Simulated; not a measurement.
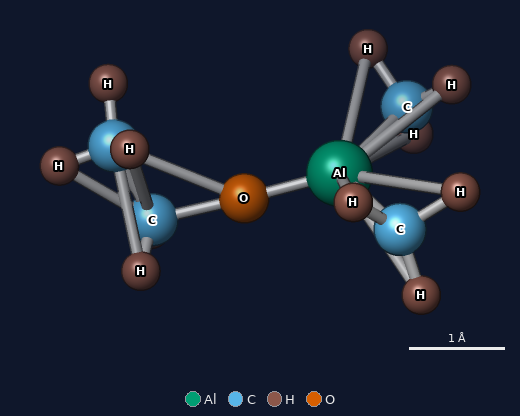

Fig. 1: The structure as given in the input (ball-and-stick view, seen at a tilt). Sticks mark near contacts.

Single-point calculation, with input and output: C$_{4}$H$_{11}$AlO (charge +1)

The run: single-point calculation of C$_{4}$H$_{11}$AlO (AlMe2(OEt)), charge +1, multiplicity 2. Method and program: UKS RPBE-d4/6-31++G**.

Some settings of this run were made unusual or wrong on purpose. The geometry was changed on purpose from one at this level: r2SCAN-D4/def2-SVP.

### The input
```yaml
crystal:
  periodic: [false, false, false]
  atoms:
    - {symbol: Al, position_ang: [0.326299, 0.560652, 0.175500]}
    - {symbol: C, position_ang: [1.697690, 0.439212, 0.442070]}
    - {symbol: H, position_ang: [2.152234, 0.619622, -0.101039]}
    - {symbol: H, position_ang: [1.588963, -0.198644, 0.774044]}
    - {symbol: H, position_ang: [1.928032, 0.870416, 1.053900]}
    - {symbol: C, position_ang: [-0.378206, 1.745504, 0.425986]}
    - {symbol: H, position_ang: [-0.012056, 1.924224, 0.959124]}
    - {symbol: H, position_ang: [-1.035810, 1.539774, 0.726006]}
    - {symbol: H, position_ang: [-0.588901, 2.133287, -0.118321]}
    - {symbol: O, position_ang: [-0.108355, -0.206006, -0.389816]}
    - {symbol: C, position_ang: [-0.556800, -0.939806, -0.920796]}
    - {symbol: C, position_ang: [-0.958070, -1.417810, -0.207158]}
    - {symbol: H, position_ang: [-0.964459, -0.573241, -1.375052]}
    - {symbol: H, position_ang: [-0.048072, -1.289666, -1.192771]}
    - {symbol: H, position_ang: [-1.113086, -1.914688, -0.531255]}
    - {symbol: H, position_ang: [-0.400166, -1.670814, 0.172862]}
    - {symbol: H, position_ang: [-1.482115, -1.325009, 0.218783]}
basis:
  gaussian: {orbitals: "6-31++G**", point_charges: [{charge: -1.00, position_ang: [7.266, -0.737, 0.191]}]}
total_charge: 1
magnetization: {spin_polarized: true, initial_magnetization: 1}
hamiltonian: {xc: {name: RPBE}, dispersion: d4}
accuracy: high
output: {forces: true}
```

Hardware: 4 threads of Arm Neoverse V2, 23 GiB of memory available, shared host.

Command:
```bash
dft run in.yaml --threads 4 --pin off --events-out ev --progress --plain --max-ram 4787MiB
```

### Log
```
Functional definition: RPBE
  name "RPBE"
  cite "Hammer, Hansen & Nørskov, Phys. Rev. B 59, 7413 (1999) doi:10.1103/PhysRevB.59.7413"
  cite "Perdew, Burke & Ernzerhof, Phys. Rev. Lett. 77, 3865 (1996) doi:10.1103/PhysRevLett.77.3865"
  parameter kappa = 0.804
  parameter beta = 0.06672455060314922
  exchange = rpbe_x(kappa = kappa, mu = beta*pi^2/3)
  correlation = pbe_c(beta = beta)
3669 factors; integrals over basis functions are off by at most 3.6e-9 eV
mean field evaluation 1: about -12760.6347 eV, gradient 1.4e2 eV
mean field evaluation 2: about -12412.7781 eV, gradient 2.8e2 eV
mean field evaluation 4: about -12822.4599 eV, gradient 4.8e1 eV
mean field evaluation 8: about -12832.5991 eV, gradient 4.7e0 eV
mean field evaluation 16: about -12832.7410 eV, gradient 4.6e-3 eV
mean field evaluation 32: about -12832.6388 eV, gradient 1.0e0 eV
mean field -12832.74102124 eV, -471.5945341863 hartree, gradient 4.6e-8 eV, S^2 0.752340; 4 other end points of the search recorded, 0 dependent functions left out
the calculation of the forces begins
reference -12832.74103305 eV, -471.5945346202 hartree; 28, 27 occupied and 156, 157 virtual orbitals, 3669 factors
Total energy: -12834.24791104 eV, -471.6499113651 hartree
Atom 0 at     0.326299     0.560652     0.175500 Å, force    40.601510    73.045825    56.868497 eV/Å
Atom 1 at     1.697690     0.439212     0.442070 Å, force     0.928375     9.323737    -0.994104 eV/Å
Atom 2 at     2.152234     0.619622    -0.101039 Å, force    24.092482     7.925151   -29.426537 eV/Å
Atom 3 at     1.588963    -0.198644     0.774044 Å, force    -4.008892   -35.910760    16.243750 eV/Å
Atom 4 at     1.928032     0.870416     1.053900 Å, force     8.141778    15.955491    21.118109 eV/Å
Atom 5 at    -0.378206     1.745504     0.425986 Å, force    -3.563576    -9.715692   -14.213138 eV/Å
Atom 6 at    -0.012056     1.924224     0.959124 Å, force    31.022732    17.736383    43.559157 eV/Å
Atom 7 at    -1.035810     1.539774     0.726006 Å, force   -29.599427    -9.811096    13.235077 eV/Å
Atom 8 at    -0.588901     2.133287    -0.118321 Å, force   -12.332266    27.031288   -36.186354 eV/Å
Atom 9 at    -0.108355    -0.206006    -0.389816 Å, force   -21.361578   -41.344431   -43.979054 eV/Å
Atom 10 at    -0.556800    -0.939806    -0.920796 Å, force    -1.507321    19.741830   -34.311073 eV/Å
Atom 11 at    -0.958070    -1.417810    -0.207158 Å, force   -12.137122     9.118184    47.413619 eV/Å
Atom 12 at    -0.964459    -0.573241    -1.375052 Å, force   -25.613717    19.501787   -30.681513 eV/Å
Atom 13 at    -0.048072    -1.289666    -1.192771 Å, force    39.825125   -29.207662   -26.134683 eV/Å
Atom 14 at    -1.113086    -1.914688    -0.531255 Å, force   -23.208374   -67.400607   -37.835665 eV/Å
Atom 15 at    -0.400166    -1.670814     0.172862 Å, force    29.371707   -15.549110    23.378686 eV/Å
Atom 16 at    -1.482115    -1.325009     0.218783 Å, force   -40.363098     9.511075    31.941161 eV/Å
Dipole moment:     0.254655     0.181288     0.228435 e Å
```

### Outcome

```csv
quantity,value
outcome,converged
total energy,−12834.2479 eV
mean-field energy,−12832.7410 eV
dispersion energy,−1.5069 eV
⟨S²⟩,0.752
SCF solution under orbital rotations,stable
largest force (length of the vector),101.085 eV/Å
wall time,24 s (CPU time 93 s)
peak memory,1.1 GiB
```

### Diagnosis

This input holds a deliberate fault: squeeze. The program still converged; that alone doesn't make its numbers results for the intended system.
